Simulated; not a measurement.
# Single-point calculation, with input and output: FeCo3

- system: FeCo3 (Pm-3m, 4 atoms in the cell)
- method: DFT LDA, scalar-relativistic, plane waves, PAW, PAW set soft_1, spin-polarised

The structure derives from a Materials Project entry. Figures and captions count atoms from 1; the log counts them from 0 in places.

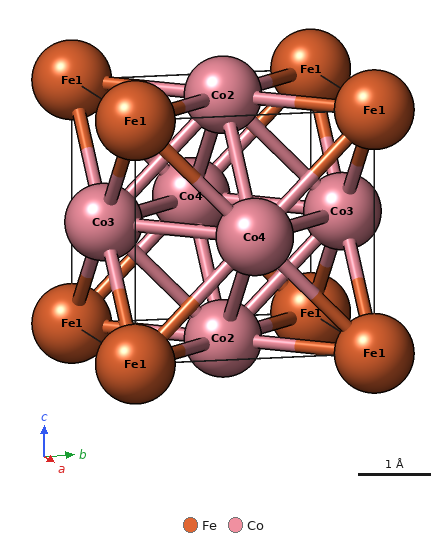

The structure (ball-and-stick view of the cell of the calculation, seen slightly off an axis; atoms are numbered from 1 in the order of the input). An atom can appear more than once, as a periodic image. Near neighbours in the periodic cell (some may lie outside the picture): Fe has 12 Co at 2.43 Å; Co has 8 Co at 2.43 Å and 4 Fe at 2.43 Å.

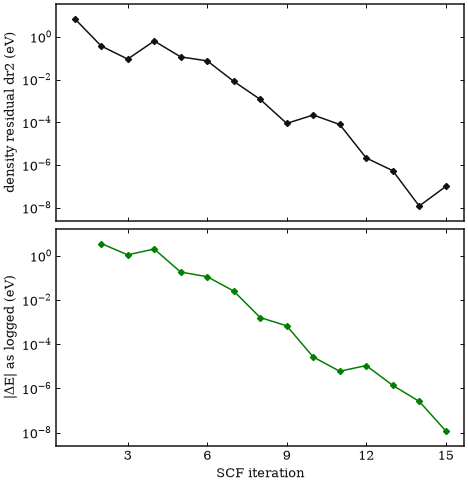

Convergence of the self-consistent field: density residual dr2 and size of the energy change against the SCF iteration. The residual falls unevenly and jumps up by a factor of two or more 3 times on the way down.

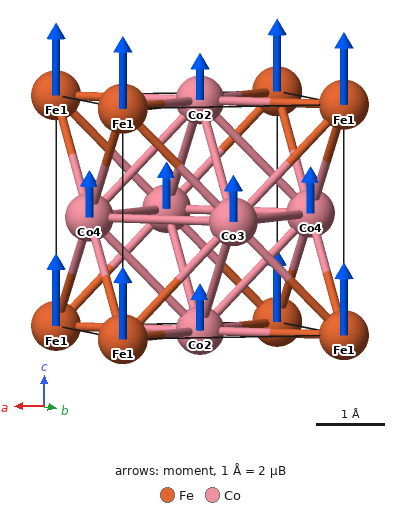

Magnetic moments of the sites as blue arrows (ball-and-stick view of the cell of the calculation, seen at an oblique angle; atoms are numbered from 1 in the order of the input); small moments hardly show. The run is collinear, so the axis drawn is arbitrary. Site moments: Fe1 (2.17 μB); all 3 Co atoms (1.41 μB). They are counted near the atoms and needn't add up to the moment of the cell.

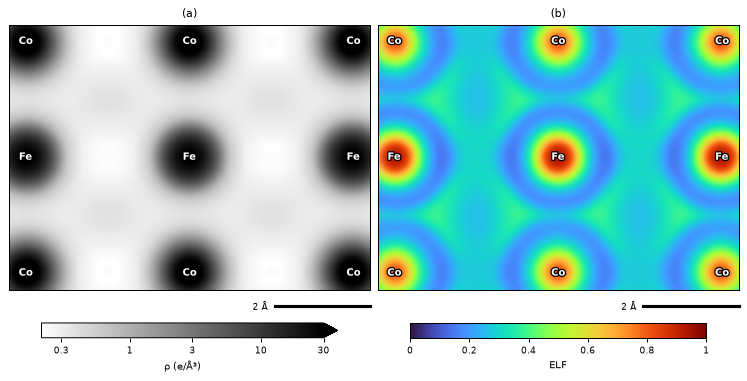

(a) valence electron density; (b) ELF on the (110) plane of the conventional cell. Fe–Co (2.43 Å): the density is about 0.38 e/Å³ at the midpoint; the ELF is about 0.25 at the midpoint; no shared electron pair. Away from the nuclei the density in this plane falls to 0.21 e/Å³ at its lowest. The strong features right at Fe and Co lie inside the PAW spheres (semicore, d or f shells) and say nothing about bonding. In a PAW calculation such maps are meaningful between the atoms, not at the nuclei.

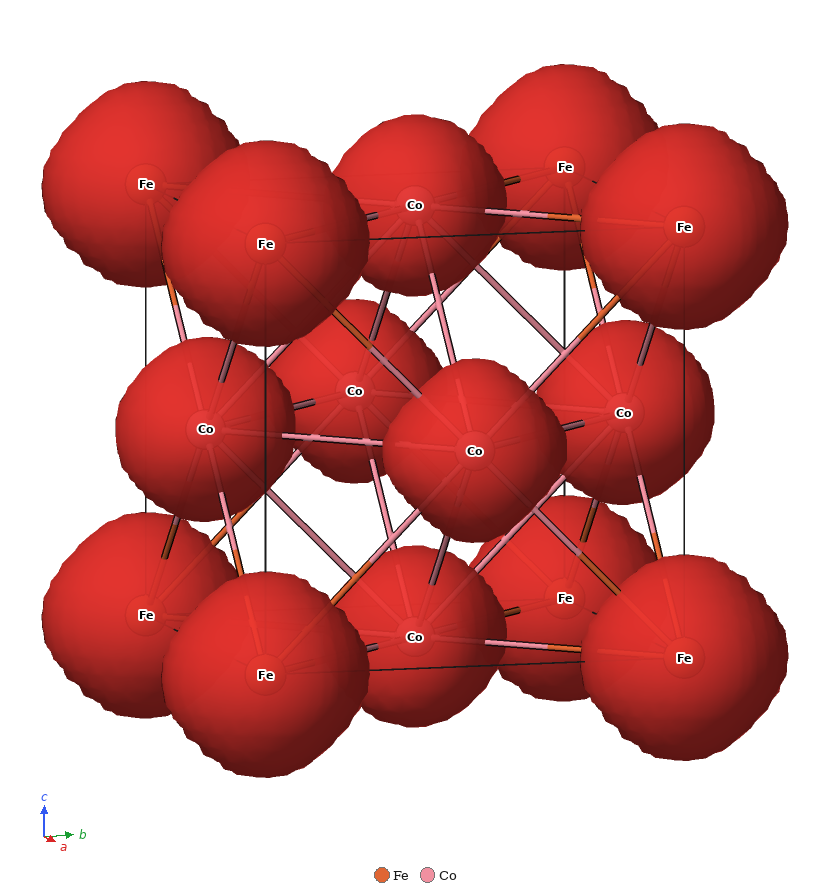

Isosurface of the spin density (up minus down) at +0.2 e/Å³ (red), seen slightly off an axis. Sticks mark near contacts. The outline is the cell set on symmetry axes. The cell of the calculation (4 atoms) carries 6.3 μB net.

These pictures come from the run below.

Input file
```yaml
crystal:
  lattice:
    - [3.4353469492, 0.0, 0.0]
    - [0.0, 3.4353469492, 0.0]
    - [0.0, 0.0, 3.4353469492]
  atoms:
    - { symbol: Fe, position: [0.0, 0.0, 0.0], spin: 2.43 }
    - { symbol: Co, position: [0.5, 0.5, 0.0], spin: 1.61 }
    - { symbol: Co, position: [0.5, 0.0, 0.5], spin: 1.61 }
    - { symbol: Co, position: [0.0, 0.5, 0.5], spin: 1.61 }
basis:
  ecutwfc: 520.0
kpoints:
  mp_grid: { grid: [12, 12, 12] }
hamiltonian:
  xc: lda
  pseudopotentials: { kind: paw, paw: { folder: soft_1 } }
scf:
  occupations: { method: gaussian, width: 0.15 }
output:
  forces: true
  stress: true
  eigenvalues: true
  populations: true
  write_density: true
  write_potential: true
  elf: true
  volumetric_format: npy
magnetization:
  spin_polarized: true
```

Launch command:
```bash
dft run input.yaml --threads 4 --pin off --max-ram 8192MiB --backend cpu --events-out ev --progress --plain --runs-dir out
```

What the program printed
```
Warning: [file] the record states the generating functional pbe (its physics header spells it `PBE`), which answers neither for hamiltonian.xc's functional nor for the lda family's — results may be inconsistent (PPs are generated against a specific XC)
Warning: [file] the record states the generating functional pbe (its physics header spells it `PBE`), which answers neither for hamiltonian.xc's functional nor for the lda family's — results may be inconsistent (PPs are generated against a specific XC)
Engine: dft, aarch64-unknown-linux-gnu
Pseudopotentials: kind: paw
Pseudopotential: Fe, paw, valence charge 16, recommended cutoff 420 eV (normal), [file]
Pseudopotential: Co, paw, valence charge 17, recommended cutoff 420 eV (normal), [file]
Functional definition: SPW92
  exchange = slater_x
  correlation = pw_c
Crystal: 4 atoms, lattice volume = 40.543 Å³
Basis set: ecut = 520 eV, 1045 PW (Γ)
Bands: 45, of which v1, the nominal top of the filled ones, is band 34 counted from 1 (33 counted from 0)
Symmetry: 48 space group operations
Space group: Pm-3m (ITA 221), of the structure as read, at distance tolerance 3.4e-5 Å
Magnetic group: BNS 221.92 (UNI 1594), of the structure as read, at distance tolerance 3.4e-5 Å
k-points: 84 of 1728
Non-local potential: Fe, projectors of the file, l = 0: 3, l = 1: 2, l = 2: 3, l = 3: 1
Non-local potential: Co, projectors of the file, l = 0: 3, l = 1: 2, l = 2: 3, l = 3: 1
PAW form: soft (Blöchl's): semilocal exchange-correlation on the pseudo side does not see the compensation charge
PAW frozen core: Fe, regenerated for the run's functional, and the local potential with it (the file was generated under x = pbe(κ = 0.804, μ = 0.2195149727645171), c = pbe(β = 0.06672455060314922))
PAW frozen core: Co, regenerated for the run's functional, and the local potential with it (the file was generated under x = pbe(κ = 0.804, μ = 0.2195149727645171), c = pbe(β = 0.06672455060314922))
PAW one-centre angular grid: Fe, 590 points (default); XC on 64 Gauss nodes
PAW one-centre angular grid: Co, 590 points (default); XC on 64 Gauss nodes
Initial density: superposition of atomic densities (chi_scale 0.1, normalization cell)
Starting moments: Σ|m| = 7.26 μB on 4 of 4 sites
Initial wavefunctions: pseudopotential atomic-orbital guess
Functional: x = slater, c = lda
SCF iter   1: F=—  HF=-19608.314999 eV  |F-HF|=—  |Δ(HF+E_count)|=         —  Δρ=2.01e-1 (↑2.01e-1 ↓6.64e-2)  dr2=7.10e0  dr2_m=5.77e0  M=3.115 μB ∫|m|=3.207 μB  β_m=0.30  ethr=3.10e-3  ⟨swp⟩=5.4  Hψ=24545  notcnv=0  defer=53
Mixer restart at iter 1: flushing history
preconditioner: auto → Kerker (q_TF=auto, 2.967 Å⁻¹)  [metal: Δε(μ)=0.001 eV  Ē_g=8.541 eV  σ=0.150 eV  W_gap=0.00  n_scr=18 (ndim 8)  ℏωp=34.5 eV  f_vac=0.000  D(μ)=7.57/eV (n_scr^D=146)]
spin=Collinear: Kerker preconditioning applied to the charge; magnetization (m = ρ↑ − ρ↓) channel mixes plain (no charge-response kernel on spin).
SCF iter   2: F=—  HF=-19604.698207 eV  |F-HF|=—  |Δ(HF+E_count)|=    3.62e0  Δρ=2.49e-2 (↑1.89e-2 ↓2.49e-2)  dr2=3.73e-1  dr2_m=6.40e-2  M=5.373 μB ∫|m|=5.504 μB  β_m=0.30  ethr=3.10e-3  ⟨swp⟩=3.0  Hψ=13866  notcnv=0  defer=589
SCF iter   3: F=—  HF=-19605.809231 eV  |F-HF|=—  |Δ(HF+E_count)|=    1.11e0  Δρ=4.45e-2 (↑4.45e-2 ↓3.08e-2)  dr2=9.11e-2  dr2_m=4.79e-1  M=6.160 μB ∫|m|=6.324 μB  β_m=0.60  ethr=5.57e-4  ⟨swp⟩=2.0  Hψ=9277  notcnv=0  defer=627
SCF iter   4: F=—  HF=-19607.849864 eV  |F-HF|=—  |Δ(HF+E_count)|=    2.04e0  Δρ=4.84e-2 (↑4.84e-2 ↓1.33e-2)  dr2=6.40e-1  dr2_m=1.95e-1  M=6.576 μB ∫|m|=6.811 μB  β_m=0.57  ethr=1.36e-4  ⟨swp⟩=2.6  Hψ=13085  notcnv=0  defer=627
SCF iter   5: F=—  HF=-19608.033555 eV  |F-HF|=—  |Δ(HF+E_count)|=   1.84e-1  Δρ=2.32e-2 (↑2.32e-2 ↓3.71e-3)  dr2=1.15e-1  dr2_m=5.84e-2  M=6.484 μB ∫|m|=6.732 μB  β_m=0.79  ethr=1.36e-4  ⟨swp⟩=2.4  Hψ=14854  notcnv=0  defer=628
SCF iter   6: F=—  HF=-19608.147914 eV  |F-HF|=—  |Δ(HF+E_count)|=   1.14e-1  Δρ=1.62e-2 (↑1.62e-2 ↓3.76e-3)  dr2=7.52e-2  dr2_m=2.35e-2  M=6.353 μB ∫|m|=6.612 μB  β_m=0.80  ethr=1.36e-4  ⟨swp⟩=2.1  Hψ=11202  notcnv=0  defer=637
SCF iter   7: F=—  HF=-19608.173441 eV  |F-HF|=—  |Δ(HF+E_count)|=   2.55e-2  Δρ=8.41e-3 (↑8.41e-3 ↓4.18e-3)  dr2=8.28e-3  dr2_m=1.37e-2  M=6.343 μB ∫|m|=6.612 μB  β_m=0.74  ethr=1.12e-4  ⟨swp⟩=2.0  Hψ=11032  notcnv=0  defer=639
SCF iter   8: F=—  HF=-19608.171829 eV  |F-HF|=—  |Δ(HF+E_count)|=   1.61e-3  Δρ=4.03e-3 (↑4.03e-3 ↓2.80e-3)  dr2=1.18e-3  dr2_m=4.16e-3  M=6.303 μB ∫|m|=6.572 μB  β_m=0.87  ethr=1.24e-5  ⟨swp⟩=2.0  Hψ=9674  notcnv=0  defer=639
SCF iter   9: F=—  HF=-19608.172509 eV  |F-HF|=—  |Δ(HF+E_count)|=   6.80e-4  Δρ=1.11e-3 (↑1.11e-3 ↓6.69e-4)  dr2=8.86e-5  dr2_m=2.82e-4  M=6.298 μB ∫|m|=6.570 μB  β_m=0.94  ethr=1.76e-6  ⟨swp⟩=2.0  Hψ=10540  notcnv=0  defer=639
SCF iter  10: F=—  HF=-19608.172535 eV  |F-HF|=—  |Δ(HF+E_count)|=   2.64e-5  Δρ=8.00e-4 (↑8.00e-4 ↓3.91e-4)  dr2=2.19e-4  dr2_m=8.36e-5  M=6.282 μB ∫|m|=6.556 μB  β_m=0.97  ethr=1.32e-7  ⟨swp⟩=2.0  Hψ=12886  notcnv=0  defer=639
SCF iter  11: F=—  HF=-19608.172541 eV  |F-HF|=—  |Δ(HF+E_count)|=   5.96e-6  Δρ=4.16e-4 (↑4.16e-4 ↓1.91e-4)  dr2=7.88e-5  dr2_m=1.70e-5  M=6.288 μB ∫|m|=6.562 μB  β_m=0.98  ethr=1.32e-7  ⟨swp⟩=2.0  Hψ=9237  notcnv=0  defer=639
SCF iter  12: F=—  HF=-19608.172530 eV  |F-HF|=—  |Δ(HF+E_count)|=   1.08e-5  Δρ=1.82e-4 (↑1.82e-4 ↓9.88e-5)  dr2=2.13e-6  dr2_m=7.23e-6  M=6.293 μB ∫|m|=6.566 μB  β_m=0.74  ethr=1.18e-7  ⟨swp⟩=1.8  Hψ=8880  notcnv=0  defer=639
SCF iter  13: F=—  HF=-19608.172529 eV  |F-HF|=—  |Δ(HF+E_count)|=   1.37e-6  Δρ=3.23e-5 (↑8.62e-6 ↓3.23e-5)  dr2=5.44e-7  dr2_m=6.14e-8  M=6.294 μB ∫|m|=6.568 μB  β_m=0.87  ethr=3.18e-9  ⟨swp⟩=2.0  Hψ=11845  notcnv=0  defer=639
SCF iter  14: F=—  HF=-19608.172529 eV  |F-HF|=—  |Δ(HF+E_count)|=   2.58e-7  Δρ=7.78e-6 (↑3.33e-6 ↓7.78e-6)  dr2=1.20e-8  dr2_m=9.76e-9  M=6.294 μB ∫|m|=6.567 μB  β_m=0.94  ethr=8.13e-10  ⟨swp⟩=1.9  Hψ=9686  notcnv=0  defer=639
SCF iter  15: F=-19608.172529 eV  HF=-19608.172529 eV  |F-HF|=9.44e-8  |Δ(HF+E_count)|=   1.19e-8  Δρ=1.00e-5 (↑8.38e-6 ↓1.00e-5)  dr2=9.88e-8  dr2_m=9.96e-9  M=6.294 μB ∫|m|=6.567 μB  ethr=1.79e-11  ⟨swp⟩=10.6  Hψ=51629  notcnv=0
SCF 1 converged in 15 iterations: F = -19608.172529 eV  dr2 = 9.88e-8
  greatest PAW one-centre occupation: 1.002 electrons in one spin orbital (limit 2), on the Co atom at site 2 (counted from 0), in its partial waves of l = 1
SCF converged after 15 iterations
Magnetization: 6.2938 μB (36.6469 up, 30.3531 down)
Absolute magnetization: 6.5720 μB (∫|ρ↑−ρ↓|, with the PAW one-centre terms)
Spin contamination: 0.0655 ħ² per cell (⟨S²⟩ above its minimum at these occupations)
Per-site moments (μB) at R_I (Å): [(2.169767163143856, 1.0020273134469833), (1.4091341229697925, 1.0020273134469833), (1.409134122969793, 1.0020273134469833), (1.4091341229697927, 1.0020273134469833)]
Free energy (F): -19608.172529 eV
Harris-Foulkes:  -19608.172529 eV  (|F-HF|=9.44e-8)
Internal energy: -19608.098547 eV  (E = F + TS)
E sigma→0 (E₀):  -19608.135538 eV
Entropy (-TS):   -0.073982 eV (-18.496 meV/atom)
Fermi energy:    20.010018 eV
--- Per-component energies (eV) ---
  E_band       = -840.862610
  E_kinetic    = 1215.318508
  E_local      = -9651.359005  (includes V_loc(G=0)·N_el)
  E_nonlocal   = 1608.595425
  E_hartree    = 4238.083771
  E_xc         = -389.431005
  E_vxc        = -503.169507  (∫ρ·V_xc dr)
  E_paw        = -5843.734806  (= ΣΔE_a)
  E_vpaw       = -1986.427431  (= ΣTr[D̂ρ^β])
  E_aug_tail   = -0.001137  (compensation charges beyond the density's cutoff)
  E_ewald      = -10787.226588
  E_core_change = 1.656290  (= ΣΔE_core)
  E_smearing   = -0.073982  (= −TS)
  E_closure    = -0.000000  (closes the sum)
  Σ components = -19608.172529   (vs F -19608.172529, Δ=0.00e0)
--- Forces (eV/Å), atoms counted from 1 ---
  atom   1  Fe    -0.00000000     0.00000000     0.00000000
  atom   2  Co     0.00000000    -0.00000000     0.00000000
  atom   3  Co     0.00000000    -0.00000000     0.00000000
  atom   4  Co     0.00000000     0.00000000     0.00000000
  max |Σ_I F_I| component: 7.55e-29 eV/Å
--- Stress (GPa, compression-positive) ---
       -0.785728       0.000000       0.000000
       -0.000000      -0.785728       0.000000
        0.000000       0.000000      -0.785728
  P = ⅓ Tr σ = -0.7857 GPa (-7.857 kbar)
--- Band table (eV; the first three rows and the last of 168) ---
  k-point 0 ↑: bands = ["-75.0118", "-74.9343", "-74.9343", "-67.3308", "-38.8008", "-38.8008", "-38.8008", "-38.6063", "-38.6063", "-38.6063", "-38.5174", "-38.5174", "-38.5174", "-33.7642", "-33.7642", "-33.7642", "10.6448", "14.4318", "14.4318", "14.6033", "15.1938", "15.1938", "15.1938", "17.4852", "17.4852", "17.4852", "18.7818", "18.7818", "19.6331", "19.7689", "19.7689", "19.9817", "19.9817", "19.9817", "20.2292", "20.2292", "20.2292", "22.7400", "22.7400", "22.7400", "30.6158", "30.6158", "30.7791", "35.4349", "35.4349"]
  k-point 1 ↑: bands = ["-75.0106", "-74.9355", "-74.9343", "-67.3309", "-38.7980", "-38.7980", "-38.7962", "-38.6071", "-38.6071", "-38.6065", "-38.5224", "-38.5194", "-38.5194", "-33.7651", "-33.7644", "-33.7644", "10.7430", "14.4662", "14.4881", "14.6486", "15.2287", "15.2348", "15.2348", "17.4412", "17.5184", "17.5184", "18.7411", "18.7970", "19.5912", "19.7162", "19.7404", "19.7571", "19.7571", "19.9818", "20.0876", "20.0876", "20.2292", "22.2854", "23.1162", "23.1162", "30.6273", "30.7202", "31.2678", "35.1065", "35.1065"]
  k-point 2 ↑: bands = ["-75.0072", "-74.9389", "-74.9343", "-67.3309", "-38.7898", "-38.7898", "-38.7824", "-38.6097", "-38.6097", "-38.6072", "-38.5369", "-38.5246", "-38.5246", "-33.7677", "-33.7651", "-33.7651", "11.0335", "14.5416", "14.6492", "14.7905", "15.3317", "15.3578", "15.3578", "17.3135", "17.6172", "17.6172", "18.6243", "18.8417", "19.1552", "19.1552", "19.4533", "19.5634", "19.6744", "19.8781", "19.8781", "19.9821", "20.2293", "21.2287", "23.9669", "23.9669", "30.6640", "30.7486", "32.7174", "34.0571", "34.0571"]
  k-point 83 ↓: bands = ["-73.2874", "-73.2874", "-73.2874", "-64.8660", "-37.2709", "-37.1770", "-37.1770", "-37.1770", "-36.9088", "-36.9088", "-36.9088", "-36.8813", "-36.8813", "-31.3845", "-31.3845", "-31.3845", "15.4510", "15.4510", "15.4510", "15.5530", "18.6975", "18.6975", "18.6975", "18.8395", "18.8395", "18.8395", "18.9976", "18.9976", "19.8810", "20.0268", "20.0268", "20.0268", "21.2726", "21.2726", "21.2726", "21.6896", "21.6896", "21.6896", "21.7493", "21.7493", "28.1281", "28.1281", "28.1281", "28.4182", "41.9112"]
--- Löwdin populations: 4 sites ---
  site symbol       q [e]    m [muB]
     0     Fe     15.8218     2.2239
     1     Co     16.7739     1.4120
     2     Co     16.7739     1.4120
     3     Co     16.7739     1.4120
  spilling = 0.012781 (of n_electrons = 67.000000)
```

File populations.tsv
```
# site	symbol	l	j	q_up	q_dn
# orbitals = lowdin
# n_electrons = 67.000000
# spilling = 0.012781
0	Fe	0_3S	-	0.991149	0.991654
0	Fe	0_4S	-	0.463820	0.481620
0	Fe	1_3P	-	2.997735	2.997364
0	Fe	2_3D	-	4.570140	2.328337
1	Co	0_3S	-	0.998725	0.998803
1	Co	0_4S	-	0.447718	0.477299
1	Co	1_3P	-	2.998114	2.997708
1	Co	2_3D	-	4.648404	3.207170
2	Co	0_3S	-	0.998725	0.998803
2	Co	0_4S	-	0.447718	0.477299
2	Co	1_3P	-	2.998114	2.997708
2	Co	2_3D	-	4.648404	3.207170
3	Co	0_3S	-	0.998725	0.998803
3	Co	0_4S	-	0.447718	0.477299
3	Co	1_3P	-	2.998114	2.997708
3	Co	2_3D	-	4.648404	3.207170
```

Summary

| quantity | value |
| --- | --- |
| outcome | converged |
| space group (tolerance 0.01 Å) | Pm-3m (221) |
| electrons treated | 67 |
| free energy | −19608.1725 eV |
| Fermi energy | 20.010 eV |
| gap on the k-point mesh | none (metallic) |
| net moment of the cell | 6.29 μB |
| integrated absolute moment | 6.57 μB |
| pressure | −0.79 GPa |
| largest force (length of the vector) | under 0.001 eV/Å |
| hardware | 4 threads of Arm Neoverse N1, 98 GiB of memory available, shared host |
| wall time | 28 s (CPU time 99 s) |
| peak memory | 0.65 GiB |

Remarks

The electronic state found may not be the lowest one. Warnings of the run: the PAW datasets were made with another functional.
